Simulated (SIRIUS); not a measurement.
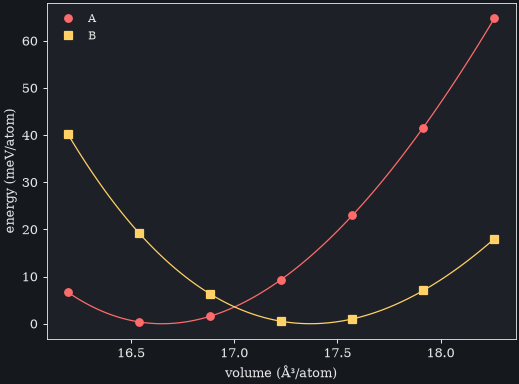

The figure compares two calculations of the energy against volume, each curve from its own zero. The first is for TiAu, space group Pm-3m (No. 221).

The cell holds 2 atoms.

How it was computed, with SIRIUS 7.12.0: all-electron LAPW DFT, no spin polarisation; energies at scaled volumes of the given cell, shape and fractions fixed, counted from the fit's minimum, third-order Birch-Murnaghan fit. Level: PBEsol.

| setting | value |
| --- | --- |
| k mesh | 8×8×8 |
| occupations | Fermi–Dirac |
| smearing width | 0.05 eV |
| potentials | all electron FP LAPW |
| program settings | basis apw+lo standard, gk cutoff 3.67 1/bohr, pw cutoff 20 1/bohr |

In the second, the level changes from PBEsol to PBE.

Question: Which of A and B is the second calculation, and what did the change do?

Answer: B. The equilibrium volume rises from 16.65 to 17.37 Å³/atom (+4.3 %) and the bulk modulus falls from 161 to 140 GPa (−13 %).

For both, limits of the calculation: spin-orbit coupling left out, heavy elements.

V0 and the bulk modulus come from third-order Birch–Murnaghan fits.

Wall times with 2 atoms in the input: PBE equation of state, 9.8 min on one thread of Arm Neoverse V2; PBEsol equation of state, 12 min on one thread of Arm Neoverse V1. This isn't a like-for-like benchmark. The hosts were shared with other jobs, which can slow a run.
